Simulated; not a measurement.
# Fe2As: parallel and opposed starts

Wanted: the moments of Fe2As and the energy of each order that was tried.

Main program and level: unnamed code; PBE; plane-wave spin-polarised DFT, collinear, default PAW files, self-consistent single point.

The database entry behind the starting cell is an old determination (1935), so it need not match the best structure at ambient conditions.

## Step 1: Set-up

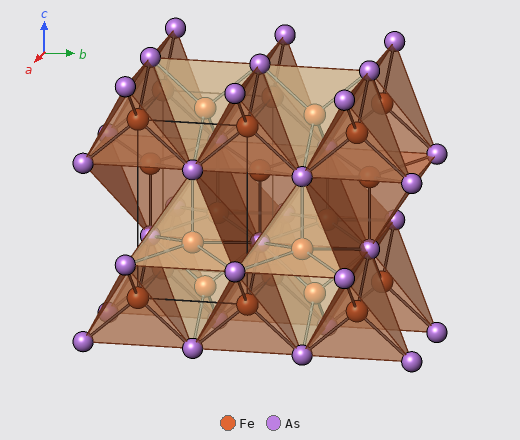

The cell as given, slightly off an axis (iron orange, arsenic purple). 1×2×1 cells are drawn. Some periodic images of atoms are drawn too.

## Step 2: Start 1: ferro ++++

The first start has every moment pointing the same way.

Input file input.yaml:

```yaml
crystal:
  lattice:
    - [3.627, 0.0, 0.0]
    - [0.0, 3.627, 0.0]
    - [0.0, 0.0, 5.973]
  atoms:
    - { symbol: Fe, position: [0.0, 0.0, 0.0], spin: 2.8 }
    - { symbol: Fe, position: [0.5, 0.5, 0.0], spin: 2.8 }
    - { symbol: Fe, position: [0.0, 0.5, 0.33], spin: 2.8 }
    - { symbol: Fe, position: [0.5, 0.0, 0.67], spin: 2.8 }
    - { symbol: As, position: [0.0, 0.5, 0.735] }
    - { symbol: As, position: [0.5, 0.0, 0.265] }
magnetization:
  spin_polarized: true
kpoints:
  mp_grid: { grid: [12, 12, 8] }
hamiltonian:
  xc: pbe
scf:
  occupations: { method: fermi_dirac, width: 0.1 }
  lower_state_search: "off"
checkpoint:
  write: ground.run
  compress: false
  write_wavefunctions: false
  write_every: 100000
```

The run is started by

```sh
dft run input.yaml --threads 4 --pin off --max-ram 8192MiB --backend cpu --events-out ev --progress --plain --runs-dir out
```

Numbers of over 12 decimals in the logs are rounded to 6 here.

Output:

```text
Engine: dft, aarch64-unknown-linux-gnu
Pseudopotentials: kind: paw
Pseudopotential: Fe, paw, valence charge 16, recommended cutoff 420 eV (normal), Fe.paw
Pseudopotential: As, paw, valence charge 15, recommended cutoff 420 eV (normal), As.paw
Functional definition: PBE
  parameter kappa = 0.804
  parameter beta = 0.066725
  exchange = pbe_x(kappa = kappa, mu = beta*pi^2/3)
  correlation = pbe_c(beta = beta)
Crystal: 6 atoms, lattice volume = 78.576 Å³
Basis set: ecut = 420 eV, 1523 PW (Γ)
Bands: 64, of which v1, the nominal top of the filled ones, is band 47 counted from 1 (46 counted from 0)
Symmetry: 16 space group operations
Space group: P4/nmm (ITA 129), of the structure as read, at distance tolerance 4.3e-5 Å
Magnetic group: BNS 129.411 (UNI 1071), of the structure as read, at distance tolerance 4.3e-5 Å
k-points: 140 of 1152
Non-local potential: Fe, projectors of the file, l = 0: 3, l = 1: 2, l = 2: 3, l = 3: 1
Non-local potential: As, projectors of the file, l = 0: 2, l = 1: 2, l = 2: 3, l = 3: 1
PAW form: soft (Blöchl's): semilocal exchange-correlation on the pseudo side does not see the compensation charge
PAW one-centre angular grid: Fe, 590 points (default); XC on 64 Gauss nodes
PAW one-centre angular grid: As, 590 points (default); XC on 64 Gauss nodes
Initial density: superposition of atomic densities (chi_scale 0.1, normalization cell)
Starting moments: Σ|m| = 11.2 μB on 4 of 6 sites
Initial wavefunctions: pseudopotential atomic-orbital guess
Functional: x = pbe(κ = 0.804, μ = 0.219515), c = pbe(β = 0.066725)
SCF iter   1: F=—  HF=-27635.250467 eV  |F-HF|=—  |Δ(HF+E_count)|=         —  Δρ=1.17e-1 (↑3.39e-2 ↓1.17e-1)  dr2=2.23e1  dr2_m=3.13e0  M=8.146 μB ∫|m|=8.714 μB  β_m=0.30  ethr=3.10e-3  ⟨swp⟩=5.2  Hψ=57754  notcnv=0  defer=111
preconditioner: auto → Kerker (q_TF=auto, 2.811 Å⁻¹)  [metal: Δε(μ)=0.000 eV  Ē_g=8.980 eV  σ=0.100 eV  W_gap=0.00  n_scr=36 (ndim 8)  ℏωp=27.1 eV  f_vac=0.000  D(μ)=6.51/eV (n_scr^D=66)]
spin=Collinear: Kerker preconditioning applied to the charge; magnetization (m = ρ↑ − ρ↓) channel mixes plain (no charge-response kernel on spin).
SCF iter   2: F=—  HF=-27636.296461 eV  |F-HF|=—  |Δ(HF+E_count)|=    1.05e0  Δρ=1.52e-1 (↑1.07e-1 ↓1.52e-1)  dr2=4.30e1  dr2_m=2.89e0  M=7.073 μB ∫|m|=7.649 μB  β_m=0.30  ethr=3.10e-3  ⟨swp⟩=3.0  Hψ=33296  notcnv=0  defer=1184
SCF iter   3: F=—  HF=-27634.967926 eV  |F-HF|=—  |Δ(HF+E_count)|=    1.33e0  Δρ=7.19e-2 (↑2.99e-2 ↓7.19e-2)  dr2=9.78e0  dr2_m=1.28e0  M=7.709 μB ∫|m|=8.365 μB  β_m=0.30  ethr=3.10e-3  ⟨swp⟩=3.0  Hψ=27617  notcnv=0  defer=1196
SCF iter   4: F=—  HF=-27634.627434 eV  |F-HF|=—  |Δ(HF+E_count)|=   3.40e-1  Δρ=3.15e-2 (↑2.50e-2 ↓3.15e-2)  dr2=1.75e0  dr2_m=4.69e-1  M=7.608 μB ∫|m|=8.279 μB  β_m=0.30  ethr=3.10e-3  ⟨swp⟩=2.0  Hψ=22616  notcnv=0  defer=1138
SCF iter   5: F=—  HF=-27634.508833 eV  |F-HF|=—  |Δ(HF+E_count)|=   1.19e-1  Δρ=1.93e-2 (↑1.93e-2 ↓1.62e-2)  dr2=3.89e-1  dr2_m=1.51e-1  M=7.519 μB ∫|m|=8.185 μB  β_m=0.30  ethr=1.86e-3  ⟨swp⟩=2.3  Hψ=23456  notcnv=0  defer=1106
SCF iter   6: F=—  HF=-27634.520827 eV  |F-HF|=—  |Δ(HF+E_count)|=   1.20e-2  Δρ=1.88e-2 (↑1.20e-2 ↓1.88e-2)  dr2=1.26e-1  dr2_m=1.61e-1  M=7.467 μB ∫|m|=8.164 μB  β_m=0.30  ethr=4.13e-4  ⟨swp⟩=1.9  Hψ=20867  notcnv=0  defer=1058
SCF iter   7: F=—  HF=-27634.535086 eV  |F-HF|=—  |Δ(HF+E_count)|=   1.43e-2  Δρ=1.38e-2 (↑1.38e-2 ↓1.16e-2)  dr2=6.27e-3  dr2_m=1.15e-1  M=7.332 μB ∫|m|=8.046 μB  β_m=0.30  ethr=1.34e-4  ⟨swp⟩=2.0  Hψ=19886  notcnv=0  defer=1056
SCF iter   8: F=—  HF=-27634.551073 eV  |F-HF|=—  |Δ(HF+E_count)|=   1.60e-2  Δρ=1.59e-2 (↑1.00e-2 ↓1.59e-2)  dr2=7.04e-2  dr2_m=1.15e-1  M=7.264 μB ∫|m|=7.994 μB  β_m=0.30  ethr=6.67e-6  ⟨swp⟩=2.1  Hψ=26448  notcnv=0  defer=1056
Mixer restart at iter 8: flushing history
spin-set hold released at iteration 8 (site moments contracting): the magnetisation degrees of freedom join the quasi-Newton model from the next iteration; the mixer history was flushed
SCF iter   9: F=—  HF=-27634.571075 eV  |F-HF|=—  |Δ(HF+E_count)|=   2.00e-2  Δρ=1.58e-2 (↑1.58e-2 ↓1.09e-2)  dr2=3.15e-1  dr2_m=7.37e-2  M=7.119 μB ∫|m|=7.851 μB  β_m=0.38  ethr=6.67e-6  ⟨swp⟩=2.0  Hψ=30666  notcnv=0  defer=1051
[...]
SCF iter  15: F=—  HF=-27634.610972 eV  |F-HF|=—  |Δ(HF+E_count)|=   2.55e-3  Δρ=7.94e-3 (↑1.02e-3 ↓7.94e-3)  dr2=7.98e-2  dr2_m=1.14e-2  M=6.661 μB ∫|m|=7.336 μB  β_m=0.77  ethr=1.36e-6  ⟨swp⟩=2.0  Hψ=30838  notcnv=0  defer=1049  recentre
SCF iter  16: F=—  HF=-27634.609456 eV  |F-HF|=—  |Δ(HF+E_count)|=   1.52e-3  Δρ=5.15e-3 (↑4.72e-3 ↓5.15e-3)  dr2=5.83e-2  dr2_m=7.57e-3  M=6.572 μB ∫|m|=7.207 μB  β_m=0.89  ethr=1.36e-6  ⟨swp⟩=2.1  Hψ=30686  notcnv=0  defer=1049
SCF iter  17: F=—  HF=-27634.610098 eV  |F-HF|=—  |Δ(HF+E_count)|=   6.42e-4  Δρ=1.42e-3 (↑5.09e-4 ↓1.42e-3)  dr2=3.47e-3  dr2_m=2.45e-4  M=6.667 μB ∫|m|=7.326 μB  β_m=0.82  ethr=1.36e-6  ⟨swp⟩=2.0  Hψ=28440  notcnv=0  defer=1051
SCF iter  18: F=—  HF=-27634.609991 eV  |F-HF|=—  |Δ(HF+E_count)|=   1.07e-4  Δρ=2.61e-4 (↑1.67e-4 ↓2.61e-4)  dr2=7.96e-5  dr2_m=1.64e-5  M=6.660 μB ∫|m|=7.318 μB  β_m=0.79  ethr=1.36e-6  ⟨swp⟩=2.0  Hψ=20273  notcnv=0  defer=1051
SCF iter  19: F=—  HF=-27634.609988 eV  |F-HF|=—  |Δ(HF+E_count)|=   2.98e-6  Δρ=1.33e-4 (↑4.32e-5 ↓1.33e-4)  dr2=1.61e-5  dr2_m=3.03e-6  M=6.655 μB ∫|m|=7.312 μB  β_m=0.89  ethr=8.47e-8  ⟨swp⟩=2.0  Hψ=22156  notcnv=0  defer=1051
SCF iter  20: F=—  HF=-27634.609991 eV  |F-HF|=—  |Δ(HF+E_count)|=   2.24e-6  Δρ=1.45e-4 (↑8.23e-5 ↓1.45e-4)  dr2=4.90e-5  dr2_m=1.78e-6  M=6.656 μB ∫|m|=7.314 μB  β_m=0.70  ethr=1.71e-8  ⟨swp⟩=2.0  Hψ=21011  notcnv=0  defer=1051  recentre
SCF iter  21: F=—  HF=-27634.609989 eV  |F-HF|=—  |Δ(HF+E_count)|=   1.60e-6  Δρ=8.05e-5 (↑3.12e-5 ↓8.05e-5)  dr2=1.36e-5  dr2_m=6.42e-7  M=6.656 μB ∫|m|=7.314 μB  β_m=0.64  ethr=1.71e-8  ⟨swp⟩=2.0  Hψ=19641  notcnv=0  defer=1051
SCF iter  22: F=—  HF=-27634.609989 eV  |F-HF|=—  |Δ(HF+E_count)|=   2.80e-8  Δρ=6.97e-5 (↑2.60e-5 ↓6.97e-5)  dr2=1.01e-5  dr2_m=4.23e-7  M=6.657 μB ∫|m|=7.315 μB  β_m=0.51  ethr=1.45e-8  ⟨swp⟩=1.0  Hψ=16864  notcnv=0  defer=1051
SCF iter  23: F=—  HF=-27634.609989 eV  |F-HF|=—  |Δ(HF+E_count)|=   2.05e-7  Δρ=1.59e-5 (↑6.55e-6 ↓1.59e-5)  dr2=5.70e-7  dr2_m=2.34e-8  M=6.657 μB ∫|m|=7.315 μB  β_m=0.55  ethr=1.08e-8  ⟨swp⟩=1.0  Hψ=16860  notcnv=0  defer=1051
SCF iter  24: F=-27634.609989 eV  HF=-27634.609989 eV  |F-HF|=5.02e-10  |Δ(HF+E_count)|=   9.85e-9  Δρ=1.37e-6 (↑9.28e-7 ↓1.37e-6)  dr2=2.25e-9  dr2_m=4.34e-10  M=6.657 μB ∫|m|=7.315 μB  ethr=1.06e-10  ⟨swp⟩=1.2  Hψ=36151  notcnv=0
SCF 1 converged in 24 iterations: F = -27634.609989 eV  dr2 = 2.25e-9
  greatest PAW one-centre occupation: 1.003 electrons in one spin orbital (limit 2), on the Fe atom at site 3 (counted from 0), in its partial waves of l = 1
SCF converged after 24 iterations
Magnetization: 6.6569 μB (50.3284 up, 43.6716 down)
Absolute magnetization: 7.3153 μB (∫|ρ↑−ρ↓|, with the PAW one-centre terms)
Spin contamination: 0.1746 ħ² per cell (⟨S²⟩ above its minimum at these occupations)
Per-site moments (μB) at R_I (Å): [(1.086229, 0.992933), (1.086229, 0.992933), (2.318268, 0.9978643125), (2.318268, 0.997864), (-0.053817, 0.992933), (-0.053817, 0.992933)]
Free energy (F): -27634.609989 eV
Harris-Foulkes:  -27634.609989 eV  (|F-HF|=5.02e-10)
Internal energy: -27634.392854 eV  (E = F + TS)
E sigma→0 (E₀):  -27634.501421 eV
Entropy (-TS):   -0.217135 eV (-36.189 meV/atom)
Fermi energy:    17.313709 eV
--- Per-component energies (eV) ---
  E_band       = -1217.968832
  E_kinetic    = 1617.409056
  E_local      = -11885.433729  (includes V_loc(G=0)·N_el)
  E_nonlocal   = -456.722264
  E_hartree    = 5509.608056
  E_xc         = -630.648598
  E_vxc        = -767.100081  (∫ρ·V_xc dr)
  E_paw        = -9144.043658  (= ΣΔE_a)
  E_vpaw       = -745.342758  (= ΣTr[D̂ρ^β])
  E_aug_tail   = 0.003530  (compensation charges beyond the density's cutoff)
  E_ewald      = -12644.565247
  E_smearing   = -0.217135  (= −TS)
  E_closure    = -0.000000  (closes the sum)
  Σ components = -27634.609989   (vs F -27634.609989, Δ=0.00e0)
```

It took 46 s on 4 threads of Arm Neoverse V1, shared host; peak memory 1.1 GiB.

Site moment by atom:

```tsv
atom	site moment (μB)
Fe1	1.09
Fe2	1.09
Fe3	2.32
Fe4	2.32
As5	-0.05
As6	-0.05
```

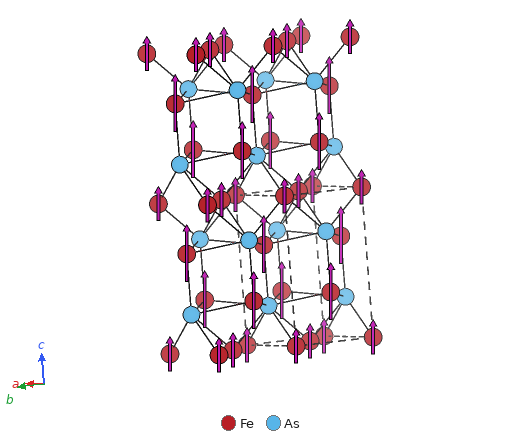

Site moment as arrows, the longest 2.32 μB. Up and down stand for the sign. Arrows give size and sign along the axis of quantisation, drawn up and down the page. 1×2×2 cells are drawn. Some periodic images of atoms are drawn too.

The run ends ferromagnetic, with moments up to 2.32 μB.

## Step 3: Start 2: antiferro q=(0,1/2,0) +−+−+−−+

Wavevectors q are in fractions of the reciprocal vectors of the first cell as typed.

Opposed moments come next; the k mesh has the same density, so that energies compare.

The cell is doubled to 12 atoms to hold this order.

input.yaml, the sections that differ from step 2:

```yaml
crystal:
  lattice:
    - [3.627, 0.0, 0.0]
    - [0.0, 7.254, 0.0]
    - [0.0, 0.0, 5.973]
  atoms:
    - { symbol: Fe, position: [0.0, 0.0, 0.0], spin: 2.8 }
    - { symbol: Fe, position: [0.0, 0.5, 0.0], spin: -2.8 }
    - { symbol: Fe, position: [0.5, 0.25, 0.0], spin: 2.8 }
    - { symbol: Fe, position: [0.5, 0.75, 0.0], spin: -2.8 }
    - { symbol: Fe, position: [0.0, 0.25, 0.33], spin: 2.8 }
    - { symbol: Fe, position: [0.0, 0.75, 0.33], spin: -2.8 }
    - { symbol: Fe, position: [0.5, 0.0, 0.67], spin: -2.8 }
    - { symbol: Fe, position: [0.5, 0.5, 0.67], spin: 2.8 }
    - { symbol: As, position: [0.0, 0.25, 0.735] }
    - { symbol: As, position: [0.0, 0.75, 0.735] }
    - { symbol: As, position: [0.5, 0.0, 0.265] }
    - { symbol: As, position: [0.5, 0.5, 0.265] }
kpoints:
  mp_grid: { grid: [12, 6, 8] }
# magnetization, hamiltonian, scf, checkpoint: as in step 2
```

Output:

```text
[...]
Crystal: 12 atoms, lattice volume = 157.151 Å³
Basis set: ecut = 420 eV, 3051 PW (Γ)
Bands: 127, of which v1, the nominal top of the filled ones, is band 94 counted from 1 (93 counted from 0)
Symmetry: 2 space group operations
[...]
k-points: 182 of 576 (time reversal used)
[...]
Starting moments: Σ|m| = 22.4 μB on 8 of 12 sites
Starting magnetic order: antiferromagnet; a translation exchanges its spin sublattices: spin-degenerate at every k-point
[...]
SCF iter   1: F=—  HF=-55270.389302 eV  |F-HF|=—  |Δ(HF+E_count)|=         —  Δρ=8.40e-2 (↑8.40e-2 ↓8.40e-2)  dr2=4.17e1  dr2_m=6.18e0  M=0.000 μB ∫|m|=17.582 μB  β_m=0.30  ethr=3.10e-3  ⟨swp⟩=5.0  Hψ=73894  notcnv=0  defer=839
[...]
SCF iter  32: F=-55268.838646 eV  HF=-55268.838646 eV  |F-HF|=6.45e-8  |Δ(HF+E_count)|=   2.95e-9  Δρ=3.28e-6 (↑3.28e-6 ↓3.28e-6)  dr2=6.61e-8  dr2_m=2.34e-9  M=0.000 μB ∫|m|=15.806 μB  ethr=5.32e-11  ⟨swp⟩=1.4  Hψ=44925  notcnv=0
SCF 1 converged in 32 iterations: F = -55268.838646 eV  dr2 = 6.61e-8
[...]
SCF converged after 32 iterations
Magnetization: 0.0000 μB (94.0000 up, 94.0000 down)
Absolute magnetization: 15.8144 μB (∫|ρ↑−ρ↓|, with the PAW one-centre terms)
[...]
Per-site moments (μB) at R_I (Å): [(1.215207, 0.992933), (-1.215207, 0.992933), (1.524537, 0.992933), (-1.524537, 0.992933), (2.361822, 0.9978643125), (-2.361822, 0.9978643125), (-2.278013, 0.997864), (2.278013, 0.997864), (-0.024607, 0.992933), (0.024607, 0.992933), (-0.0043019, 0.992933), (0.0043019, 0.992933)]
Free energy (F): -55268.838646 eV
[...]
Internal energy: -55268.381547 eV  (E = F + TS)
E sigma→0 (E₀):  -55268.610096 eV
Entropy (-TS):   -0.457099 eV (-38.092 meV/atom)
Fermi energy:    17.320570 eV
[...]
```

Wall time 4.9 min (4 threads); peak memory 3.6 GiB; 19 min of CPU time.

Site moment by atom:

```tsv
atom	site moment (μB)
Fe1	1.22
Fe2	-1.22
Fe3	1.52
Fe4	-1.52
Fe5	2.36
Fe6	-2.36
Fe7	-2.28
Fe8	2.28
As9	-0.02
As10	0.02
As11	0.00
As12	0.00
```

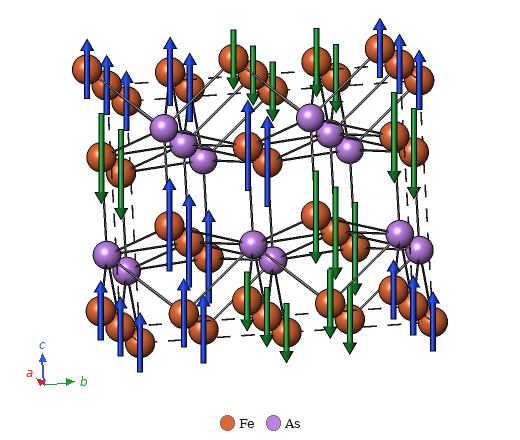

Site moment as arrows, the longest 2.36 μB. Up and down stand for the sign. Arrows give size and sign along the axis of quantisation, drawn up and down the page. The two directions have two colours. 2×1×1 cells are drawn. Some periodic images of atoms are drawn too.

The run ends antiferromagnetic, with moments up to 2.36 μB, 31.8 meV an atom above the first run in free energy.

## Step 4: Run 3 (antiferro q=(0,1/2,0) +−+−+−+−)

A self-consistent run from these starting moments shows which magnetic state they lead to.

The cell is doubled to 12 atoms to hold this order.

input.yaml, as its differences from that of step 3:

```diff
@@ -12,4 +12,4 @@
     - { symbol: Fe, position: [0.0, 0.75, 0.33], spin: -2.8 }
-    - { symbol: Fe, position: [0.5, 0.0, 0.67], spin: -2.8 }
-    - { symbol: Fe, position: [0.5, 0.5, 0.67], spin: 2.8 }
+    - { symbol: Fe, position: [0.5, 0.0, 0.67], spin: 2.8 }
+    - { symbol: Fe, position: [0.5, 0.5, 0.67], spin: -2.8 }
     - { symbol: As, position: [0.0, 0.25, 0.735] }
```

Output:

```text
[...]
Crystal: 12 atoms, lattice volume = 157.151 Å³
Basis set: ecut = 420 eV, 3051 PW (Γ)
Bands: 127, of which v1, the nominal top of the filled ones, is band 94 counted from 1 (93 counted from 0)
Symmetry: 4 space group operations
[...]
k-points: 182 of 576
[...]
Starting moments: Σ|m| = 22.4 μB on 8 of 12 sites
[...]
Free energy (F): -55268.782778 eV
[...]
Internal energy: -55268.279165 eV  (E = F + TS)
E sigma→0 (E₀):  -55268.530972 eV
Entropy (-TS):   -0.503613 eV (-41.968 meV/atom)
Fermi energy:    17.293949 eV
[...]
[key lines of the parts left out:]
SCF converged after 23 iterations
Magnetization: 0.0000 μB (94.0000 up, 94.0000 down)
```

The job ended after 2.2 min (4 threads; peak memory 3.7 GiB).

Site moment by atom:

```tsv
atom	site moment (μB)
Fe1	1.37
Fe2	-1.37
Fe3	1.37
Fe4	-1.37
Fe5	2.29
Fe6	-2.29
Fe7	2.29
Fe8	-2.29
As9	-0.02
As10	0.02
As11	-0.02
As12	0.02
```

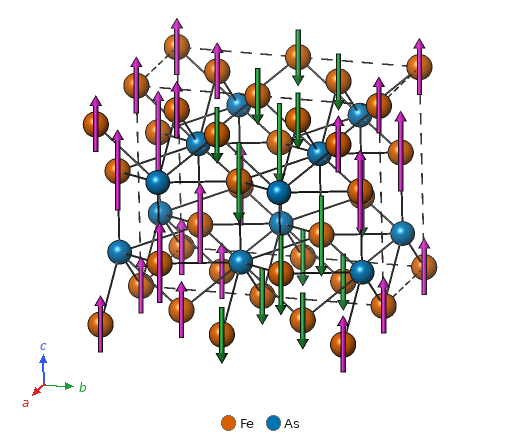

Site moment as arrows, the longest 2.29 μB. Up and down stand for the sign. Arrows give size and sign along the axis of quantisation, drawn up and down the page. The two directions have two colours. 2×1×1 cells are drawn. Some periodic images of atoms are drawn too.

The run ends antiferromagnetic, with moments up to 2.29 μB, 36.4 meV an atom above the first run in free energy.

## Step 5: Start 4: antiferro q=(0,1/2,0) +−+−−+−+

A self-consistent run from these starting moments shows which magnetic state they lead to.

This order needs a doubled cell of 12 atoms.

input.yaml, the sections that differ from step 4:

```yaml
crystal:
  lattice:
    - [3.627, 0.0, 0.0]
    - [0.0, 7.254, 0.0]
    - [0.0, 0.0, 5.973]
  atoms:
    - { symbol: Fe, position: [0.0, 0.0, 0.0], spin: 2.8 }
    - { symbol: Fe, position: [0.0, 0.5, 0.0], spin: -2.8 }
    - { symbol: Fe, position: [0.5, 0.25, 0.0], spin: 2.8 }
    - { symbol: Fe, position: [0.5, 0.75, 0.0], spin: -2.8 }
    - { symbol: Fe, position: [0.0, 0.25, 0.33], spin: -2.8 }
    - { symbol: Fe, position: [0.0, 0.75, 0.33], spin: 2.8 }
    - { symbol: Fe, position: [0.5, 0.0, 0.67], spin: -2.8 }
    - { symbol: Fe, position: [0.5, 0.5, 0.67], spin: 2.8 }
    - { symbol: As, position: [0.0, 0.25, 0.735] }
    - { symbol: As, position: [0.0, 0.75, 0.735] }
    - { symbol: As, position: [0.5, 0.0, 0.265] }
    - { symbol: As, position: [0.5, 0.5, 0.265] }
# magnetization, kpoints, hamiltonian, scf, checkpoint: as in step 4
```

Output:

```text
[...]
Crystal: 12 atoms, lattice volume = 157.151 Å³
Basis set: ecut = 420 eV, 3051 PW (Γ)
Bands: 127, of which v1, the nominal top of the filled ones, is band 94 counted from 1 (93 counted from 0)
Symmetry: 4 space group operations
[...]
k-points: 182 of 576
[...]
Starting moments: Σ|m| = 22.4 μB on 8 of 12 sites
[...]
Free energy (F): -55268.671353 eV
[...]
Internal energy: -55268.126972 eV  (E = F + TS)
E sigma→0 (E₀):  -55268.399162 eV
Entropy (-TS):   -0.544381 eV (-45.365 meV/atom)
Fermi energy:    17.306337 eV
[...]
[key lines of the parts left out:]
SCF converged after 23 iterations
Magnetization: 0.0000 μB (94.0000 up, 94.0000 down)
```

It took 2 min on 4 threads; peak memory 3.7 GiB; 8.1 min of CPU time.

The run ends antiferromagnetic, with moments up to 2.32 μB, 45.7 meV an atom above the first run in free energy.

(Part 1 of 2 ends here.)

[Logs and program files are shortened in this print: banners, set-up blocks, solver, clock and traceback lines can be left out without a mark of their own.]

[Logs are printed without paths, hosts, clocks, repeated set-up lines and the standing remarks that a program may print on its own settings, such as how far it seeks lower states.]

[Hosts, paths, dates, database ids (printed as entryN), source tags and the programs' standing remarks are cut or masked in the printed files.]

[Where a cell is said to come from a database of computed structures, the database is the Materials Project.]
